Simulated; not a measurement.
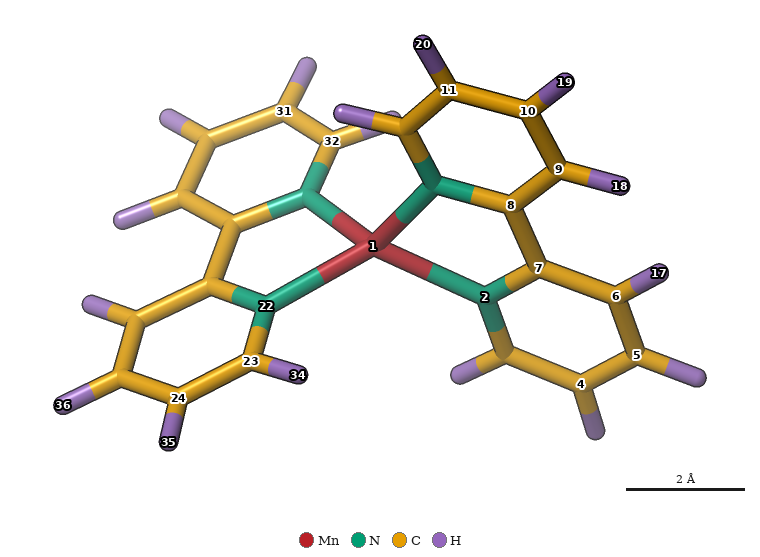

*The structure as given in the input (stick view, seen at a tilt; atoms are numbered from 1 in the order of the input). Sticks mark near contacts.*

Bond lengths as drawn: C–C 1.39 to 1.48 Å, C–H 1.09 to 1.10 Å, C–N 1.35 to 1.36 Å and Mn–N 2.10 Å.

Run report: C$_{20}$H$_{16}$MnN$_{4}$ (charge +2), single-point calculation

System: C$_{20}$H$_{16}$MnN$_{4}$, charge +2, multiplicity 6.
Method: UHF/STO-3G.

The geometry comes from this level: r2SCAN-D4/def2-SVP.

What the program printed:
```
Functional definition: HF
  name "HF"
  cite "Fock, Z. Phys. 61, 126 (1930) doi:10.1007/BF01340294"
  parent pbe
  exchange = exact_x
  correlation = 0
these checks for a lower state are left out or cut short: starts
2212 factors; integrals over basis functions are off by at most 3.2e-4 eV
mean field evaluation 1: about -57255.0559 eV, gradient 1.0e2 eV
mean field evaluation 2: about -57256.5567 eV, gradient 1.0e2 eV
mean field evaluation 4: about -57380.5625 eV, gradient 7.5e1 eV
mean field evaluation 8: about -57414.5324 eV, gradient 4.1e0 eV
mean field evaluation 16: about -57415.3277 eV, gradient 1.6e0 eV
mean field -57415.96255446 eV, -2109.9977059390 hartree, gradient 8.6e-5 eV, S^2 11.769284; 0 other end points of the search recorded, 0 dependent functions left out
reference -57415.96255446 eV, -2109.9977059390 hartree; 96, 91 occupied and 58, 63 virtual orbitals, 2212 factors
Total energy: -57415.96255446 eV, -2109.9977059390 hartree
Checks for a lower state left out: starts
```

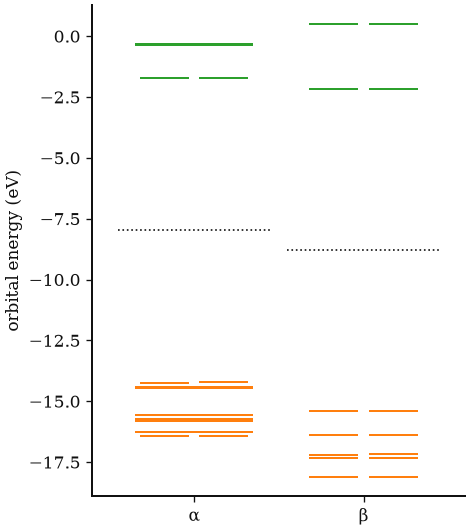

*Orbital energies near the frontier for α and β spins; the dotted line parts filled from empty levels, and levels within 0.02 eV of each other stand side by side.*

α: highest filled −14.23 eV, lowest empty −1.74 eV, 12.49 eV apart; β: highest filled −15.41 eV, lowest empty −2.17 eV, 13.24 eV apart.

This output came from the following input.

The input:
```yaml
crystal:
  periodic: [false, false, false]
  atoms:
    - {symbol: Mn, position_ang: [0.000719, 0.001760, -0.001011]}
    - {symbol: N, position_ang: [0.553590, 0.003960, 2.029550]}
    - {symbol: C, position_ang: [-0.291167, 0.006671, 3.077461]}
    - {symbol: C, position_ang: [0.154407, 0.010431, 4.396499]}
    - {symbol: C, position_ang: [1.531284, 0.011869, 4.630416]}
    - {symbol: C, position_ang: [2.410160, 0.008855, 3.545507]}
    - {symbol: C, position_ang: [1.897305, 0.004757, 2.243525]}
    - {symbol: C, position_ang: [2.752020, 0.000859, 1.031101]}
    - {symbol: C, position_ang: [4.150625, -0.002255, 1.076652]}
    - {symbol: C, position_ang: [4.877151, -0.006406, -0.115654]}
    - {symbol: C, position_ang: [4.194178, -0.007577, -1.333871]}
    - {symbol: C, position_ang: [2.802111, -0.004203, -1.310337]}
    - {symbol: N, position_ang: [2.098960, -0.000159, -0.162589]}
    - {symbol: H, position_ang: [-1.362091, 0.005670, 2.847530]}
    - {symbol: H, position_ang: [-0.565863, 0.012456, 5.217756]}
    - {symbol: H, position_ang: [1.922206, 0.015253, 5.651517]}
    - {symbol: H, position_ang: [3.486449, 0.009959, 3.722271]}
    - {symbol: H, position_ang: [4.678738, -0.001789, 2.030980]}
    - {symbol: H, position_ang: [5.970239, -0.008909, -0.090560]}
    - {symbol: H, position_ang: [4.725661, -0.010972, -2.288213]}
    - {symbol: H, position_ang: [2.225730, -0.004768, -2.241752]}
    - {symbol: N, position_ang: [-1.329269, 1.340615, -0.932450]}
    - {symbol: C, position_ang: [-1.262230, 2.683962, -0.880519]}
    - {symbol: C, position_ang: [-2.184038, 3.503722, -1.526046]}
    - {symbol: C, position_ang: [-3.213112, 2.899776, -2.251819]}
    - {symbol: C, position_ang: [-3.285353, 1.506536, -2.307665]}
    - {symbol: C, position_ang: [-2.326785, 0.739552, -1.636069]}
    - {symbol: C, position_ang: [-2.322711, -0.743806, -1.638286]}
    - {symbol: C, position_ang: [-3.277122, -1.514078, -2.312043]}
    - {symbol: C, position_ang: [-3.196755, -2.907057, -2.260876]}
    - {symbol: C, position_ang: [-2.163978, -3.507459, -1.537413]}
    - {symbol: C, position_ang: [-1.246769, -2.684524, -0.889389]}
    - {symbol: N, position_ang: [-1.321729, -1.341441, -0.936728]}
    - {symbol: H, position_ang: [-0.439195, 3.114530, -0.300046]}
    - {symbol: H, position_ang: [-2.092566, 4.590112, -1.458010]}
    - {symbol: H, position_ang: [-3.957487, 3.507792, -2.773093]}
    - {symbol: H, position_ang: [-4.086744, 1.029457, -2.873190]}
    - {symbol: H, position_ang: [-4.081582, -1.039788, -2.875545]}
    - {symbol: H, position_ang: [-3.937741, -3.517639, -2.783968]}
    - {symbol: H, position_ang: [-2.066202, -4.593521, -1.473010]}
    - {symbol: H, position_ang: [-0.421054, -3.112201, -0.310572]}
basis:
  gaussian: {orbitals: STO-3G}
total_charge: 2
magnetization: {spin_polarized: true, initial_magnetization: 5}
hamiltonian: {xc: hf}
scf: {omitted_lower_state_checks: [starts]}
output: {orbitals: {seedname: orbitals}}
```

Launched with:
```bash
dft run in.yaml --threads 2 --pin off --events-out ev --progress --plain --max-ram 22528MiB --backend cuda --devices 0, --max-vram 18GiB
```

Key numbers:

```csv
quantity,value
outcome,converged
total energy,−57415.9626 eV
⟨S²⟩,11.769
SCF solution under orbital rotations,stable
HOMO (either spin),−14.23 eV
LUMO (either spin),−2.17 eV
hardware,"2 CPU threads, shared host"
wall time,3.2 s (CPU time 4.7 s)
peak memory,1.3 GiB
```

Notes:

A multiply charged ion in the gas phase: its levels are not those in solution or in a crystal. ⟨S²⟩ is 11.77 against 8.75 for a pure state: the solution is spin-contaminated.

Hardware: one NVIDIA H100 GPU, with 2 threads of AMD EPYC 7R13. The machine and GPU were shared with other jobs. The program was a development build.
